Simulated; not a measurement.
# C (Fd-3m): Sb_C, q = −1, part 2 of 2

Wanted: the geometry of Sb_C at charge −1 in C (Fd-3m), and the states that it brings. We take a cell of 128 host atoms with 1 C taken out and 1 Sb put in.

Plane-wave PAW DFT, PBEsol; relaxation and single points of a defect supercell at fixed charge in a uniform background.

So far: The starting structure; Geometry, PBEsol.

### Step 3. Single point

Level of this step: plane-wave PAW DFT, PBEsol; single point of a charged defect supercell on the structure relaxed with PBEsol; PAW set soft_1.

The relaxed structure is kept and the sampling changed to a 2×2×2 shifted mesh. This run also reports how far each state near the gap is spread, and the spin density at the nuclei.

The sampling is now a 2×2×2 shifted mesh.

File qm1_M2.point/input.yaml:

```yaml
crystal:
  checkpoint: "../qm1_M2.relax.run"
  host: checkpoint
total_charge: -1
basis:
  ecutwfc: 420
  xc_grid: 2
hamiltonian:
  xc: pbesol
  pseudopotentials: { kind: paw, paw: { folder: soft_1 }, xc_functional: pbe }
kpoints:
  mp_grid: { grid: [2, 2, 2], shift: [0.5, 0.5, 0.5] }
magnetization:
  spin_polarized: true
  initial_magnetization: 2
  spin_locking: { lock_magnetization: hard }
scf:
  occupations: { method: fermi_dirac, width: 0.01 }
  max_iter: 60
output:
  forces: true
  eigenvalues: true
  charged_corrections:
    epsilon: 5.87
    static_epsilon: 5.87
    defect_position: [0.5, 0.5, 0.5]
  eigenstates: { localisation: true }
  populations: true
  efg: {}
checkpoint:
  read: "../qm1_M2.relax.run"
  write: "../qm1_M2.point.run"
  compress: false
  write_wavefunctions: false
  write_every: 100000
```

On the command line:

```
$ dft run input.yaml --threads 4 --pin off --max-ram 7536MiB --backend cpu --events-out ev --progress --plain --runs-dir out
```

Numbers of over 12 decimals in the logs are rounded to 6 here.

The program printed:

```text
[...]
crystal.checkpoint: the structure is that of <dir>, a `relax` run, at its step 14: its result, under pbesol at a charge of -1 e; 128 atoms read, 0 with a starting moment; crystal.structure_sha256 for this input is
Sb: output.efg is read without spin–orbit coupling, which moves field gradients at and beside such atoms by some per cent and up to a factor of two; PAW files take it under magnetization.noncollinear and magnetization.spin_orbit
[...]
Crystal: 128 atoms, lattice volume = 718.100 Å³
Basis set: ecut = 420 eV, 14163 PW (Γ), exchange–correlation on 144×144×144 points (8 copies of the dense FFT grid, shifted against one another)
Bands: 391, of which v1, the nominal top of the filled ones, is band 262 counted from 1 (261 counted from 0)
Symmetry: 1 space group operations
[...]
k-points: 4 of 8 (time reversal used)
[...]
Stability of the state it starts from, as read at its close in the collinear treatment: not read negative (Ritz values of 1 − χ₀K, real part plus size of imaginary part, from 0.90 to 1.9, by its mixing steps under no symmetry); [...]
Starting moments: Σ|m| = 2 μB on 128 of 128 sites; this step starts from the density that it was given
[...]
iter 1 solved again at ethr=2.81e-5 eV; its pass at ethr=3.10e-3 eV (dr2=1.47e-1 eV) is discarded
[...]
SCF iter   8: F=-37700.142137 eV  HF=-37700.142137 eV  |F-HF|=8.88e-10  |Δ(HF+E_count)|=   4.60e-9  Δρ=2.46e-7 (↑2.46e-7 ↓2.38e-7)  dr2=1.45e-9  dr2_m=2.89e-11  M=2.000 μB ∫|m|=2.000 μB  ethr=1.87e-12  ⟨swp⟩=3.0  Hψ=5324  notcnv=0
SCF 1 converged in 8 iterations: F = -37700.142137 eV  dr2 = 1.45e-9
[...]
SCF converged after 8 iterations
[...]
Magnetization: 2.0000 μB (263.0000 up, 261.0000 down)
Absolute magnetization: 2.0002 μB (∫|ρ↑−ρ↓|, with the PAW one-centre terms)
[...]
Per-site moments (μB) at R_I (Å): [(0.00314818, 0.634167), (0.00339365, 0.634248), (0.00379378, 0.633573), [... 125 left out ...]
Free energy (F): -37700.142137 eV
[...]
Internal energy: -37700.141417 eV  (E = F + TS)
E sigma→0 (E₀):  -37700.141777 eV
Entropy (-TS):   -0.000720 eV (-0.006 meV/atom)
Fermi energy:    18.136730 (↑ 18.265560, ↓ 15.949454) eV
[...]
--- Forces (eV/Å), atoms counted from 1 ---
  atom   1  C      0.01836143     0.08070889     0.02258512
  atom   2  C     -0.02695732    -0.01441780    -0.02457699
  [... 51 atoms left out ...]
  atom  54  C     -0.36717717     0.14163762     0.27148225
  [... 22 atoms left out ...]
  atom  77  C     -0.09648065     0.31347930    -0.08401148
  atom  78  C      0.14773752    -0.43831713     0.13415687
  [... 4 atoms left out ...]
  atom  83  C      0.04696817    -0.02768118    -0.09000486
  atom  84  C      0.27474398     0.12796778    -0.35800745
  atom  85  Sb     0.18473821     0.54847288     0.20785514
  atom  86  C     -0.06543438    -0.06962788    -0.06832146
  atom  87  C     -0.01159032    -0.02401405    -0.04619130
  [... 5 atoms left out ...]
  atom  93  C      0.08035092     0.04482608     0.06804272
  [... 23 atoms left out ...]
  atom 117  C     -0.04880750    -0.03292663    -0.00764332
  [... 11 atoms left out ...]
  max |Σ_I F_I| component: 1.13e-6 eV/Å
--- PAW observables at the nuclei: V_zz in 10²¹ V/m², potentials from the cell's mean, atoms counted from 1 ---
  [... 106 lines on atoms farther from the defect left out ...]
  atom  54  C  V_zz =    -1.461659   η = 0.1032   by run symmetry: allowed
            electrostatic potential = -420.534731 V   contact ρ = 860.420932 e/Å³   contact ρ_s (e/Å³): all electrons +0.280516, valence +0.298779
  [... 44 lines on atoms farther from the defect left out ...]
  atom  77  C  V_zz =    -0.746040   η = 0.4005   by run symmetry: allowed
[...]
atom  78  C  V_zz =    -1.536114   η = 0.1369   by run symmetry: allowed
[...]
atom  83  C  V_zz =    -0.809305   η = 0.4306   by run symmetry: allowed
[...]
atom  84  C  V_zz =    -1.465080   η = 0.1046   by run symmetry: allowed
[...]
atom  85  Sb V_zz =    +3.403383   η = 0.2231   by run symmetry: allowed
[...]
atom  86  C  V_zz =    -1.571507   η = 0.0070   by run symmetry: allowed
[...]
atom  87  C  V_zz =    -0.675380   η = 0.2150   by run symmetry: allowed
[...]
atom  93  C  V_zz =    -0.661016   η = 0.1700   by run symmetry: allowed
[...]
atom 117  C  V_zz =    -0.675891   η = 0.2162   by run symmetry: allowed
[...]
--- Charged-cell corrections in eV (Makov–Payne, q = -1.000 e, ε = 5.870) ---
[...]
E_corr1          = +0.395605  (monopole, q²α_M/2εL)
[...]
--- Band table (eV; the first three rows and the last of 8) ---
[...]
[... further k-points left out ...]
--- Löwdin populations: 128 sites ---
  site symbol       q [e]    m [muB]
     0      C      3.9945     0.0075
     1      C      3.9956     0.0088
  [... 51 atoms left out ...]
    53      C      4.2702     0.0349
  [... 22 atoms left out ...]
    76      C      4.0129     0.0229
    77      C      4.2753     0.0347
  [... 4 atoms left out ...]
    82      C      4.0117     0.0252
    83      C      4.2705     0.0348
    84     Sb     13.2848     0.1189
    85      C      4.2796     0.0126
    86      C      4.0038     0.0123
  [... 5 atoms left out ...]
    92      C      4.0062     0.0138
  [... 23 atoms left out ...]
   116      C      4.0037     0.0122
  [... 11 atoms left out ...]
  spilling = 0.003576 (of n_electrons = 524.000000)
```

Run time: 8.7 min. Hardware: 4 threads of AMD EPYC 7571, shared host; peak memory 5.7 GiB.

Under PBEsol at a 2×2×2 shifted mesh the largest force component on this structure is 0.55 eV/Å, so it isn't at rest in these settings.

States next to the filling edge at the first k-point, on the run's own zero (eigenstates.tsv). The participation number counts the atoms that a state is spread over, of 128; bands count from 0.

```csv
spin,band,energy (eV),occupation,participation,largest share on,share
down,255,12.754,1.00,59.7,C86,0.08
down,256,12.994,1.00,50.1,C54,0.07
down,257,12.999,1.00,49.0,C78,0.09
down,258,13.377,1.00,74.1,C86,0.06
down,259,13.833,1.00,92.1,C54,0.03
down,260,13.839,1.00,91.9,C78,0.04
down,261,18.126,0.00,52.1,Sb85,0.08
down,262,18.274,0.00,96.7,C52,0.03
down,263,18.345,0.00,102.9,Sb85,0.02
down,264,18.437,0.00,119.7,C93,0.01
down,265,18.438,0.00,120.3,C93,0.01
up,257,12.969,1.00,49.5,C78,0.09
up,258,13.351,1.00,76.7,C86,0.06
up,259,13.810,1.00,94.8,C54,0.03
up,260,13.815,1.00,94.7,C78,0.04
up,261,18.019,1.00,44.3,Sb85,0.09
up,262,18.216,0.99,93.1,Sb85,0.03
up,263,18.301,0.03,100.1,Sb85,0.03
up,264,18.399,0.00,118.9,C117,0.01
up,265,18.401,0.00,118.2,C93,0.02
up,266,18.419,0.00,118.7,Sb85,0.02
up,267,18.625,0.00,97.3,Sb85,0.04
```

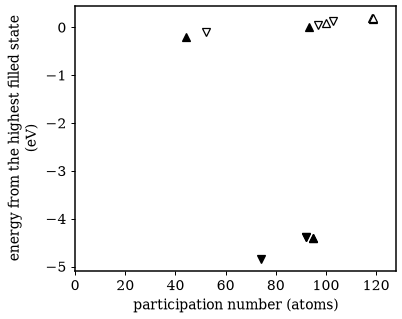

States next to the filling edge at the first k-point: energy against spread. Filled marks are occupied, open marks empty; triangles up and down are the spins.

Under PBEsol at the first k-point of a 2×2×2 shifted mesh, the highest filled state is spin up, spread over 93 of 128 atoms, and the lowest empty one, 0.09 eV below it, is spin down, spread over 52 of 128 atoms.

Valence electrons by atom (Löwdin), nearest atoms first, with the excess over far atoms of the same element, which can also hold differences between inequivalent host sites (the log counts sites from 0):

```csv
atom,distance from the centre (Å),electrons,excess
Sb85,0.07,13.285,-
C86,1.83,4.280,0.284
C78,1.89,4.275,0.279
C84,1.90,4.270,0.274
C54,1.91,4.270,0.274
C93,2.57,4.006,0.010
C117,2.58,4.004,0.008
C87,2.58,4.004,0.008
```

The atoms' spheres hold 0.71 of the 2 μB, none over 0.02 μB.

Isotropic hyperfine couplings from the contact spin densities (Fermi contact term with core polarisation, no dipolar part), the largest:

```csv
atom,isotope,distance from the centre (Å),contact spin density (e/Å³),A (MHz)
Sb85,121Sb,0.07,5.76,459.4
C78,13C,1.89,0.312,26.0
C83,13C,2.60,0.284,23.6
C53,13C,2.60,0.283,23.6
C77,13C,2.59,0.281,23.4
C54,13C,1.91,0.281,23.4
C84,13C,1.90,0.280,23.4
C52,13C,2.94,0.267,22.3
C60,13C,2.94,0.255,21.2
C108,13C,2.96,0.244,20.3
```

From the caveats of place-levels on the PBEsol run of this state at a 2×2×2 shifted mesh, each cut to its opening words:

- charge −1 (2 μB): it parts from the run at its places by a charge that spreads by about 3.4 Å along one vector (1.4 Å or more is wide), by its potential at epsilon 5.87, taken [...]
- charge −1 (2 μB): its moments are held at its close (magnetization.spin_locking), by a field of 0.105 eV a Bohr magneton, and its energy and levels are of the state that this [...]

### Step 4. Summary of results

| Item | Value |
| --- | --- |
| charge | −1 |
| total moment | 2.00 μB, locked in the input |
| energy over the lowest state of this charge, uncorrected | 0.05 eV |
| energy gained in the first finished relaxation of this state as set up | 23.36 eV, from the randomly displaced start |
| largest displacement from the ideal sites | 0.37 Å |
| neighbours of Sb85 | C 1.88, C 1.88, C 1.89, C 1.89, C 2.54, C 2.54, C 2.55, C 2.59, C 2.59 Å |
| move of Sb85 off its site | 0.07 Å |
| highest filled state at the first k-point | spin up, spread over 93 of 128 atoms |
| lowest empty state at the first k-point | 0.09 eV below it, spin down, spread over 52 of 128 atoms |

**Reading.** At charge −1 the cell relaxes by 23.36 eV from its start (a figure that depends in part on that start) in its first finished relaxation; after the last one (PBEsol) atoms stand up to 0.37 Å from the ideal sites; at the first k-point the highest filled state is spread over 93 of 128 atoms and the lowest empty one lies 0.09 eV below it. place-levels (PBEsol) holds charge −1 at 0 μB (lowest) and 2 μB (0.01 eV over the lowest), and puts (0/−1) at 4.24 eV (with band filling) above the valence top, with a gap of 4.02 eV. Another run of this charge, with another spin or start, lies 0.05 eV lower under PBEsol at a 2×2×2 shifted mesh, a margin that sampling or further relaxation can turn. The energy fell by 23.358 eV from the randomly displaced start; against the sites as typed, C54 ends farthest off, by 0.37 Å, once the mean shift is taken out. Under PBEsol the spin or a carrier reads as spread out; as far as it is, those hyperfine couplings shrink as the cell grows and aren't those of a centre alone. Limits: PBEsol makes the gap too small and tends to spread out bound carriers; spin–orbit coupling, which can matter with heavy atoms, is left out; force components of up to 0.55 eV/Å remain in a run at the final settings.

[Logs are printed without paths, hosts, clocks, repeated set-up lines and the standing remarks that a program may print on its own settings, such as how far it seeks lower states.]

[Hosts, paths, dates, database ids (printed as entryN), source tags and the programs' standing remarks are cut or masked in the printed files.]

[A defect's name tells the site on which it was built; relaxed atoms can leave that site.]

[For some hosts the program warned that the k-mesh of the response run may be too coarse for force constants and the static dielectric constant; such warnings are not shown here.]
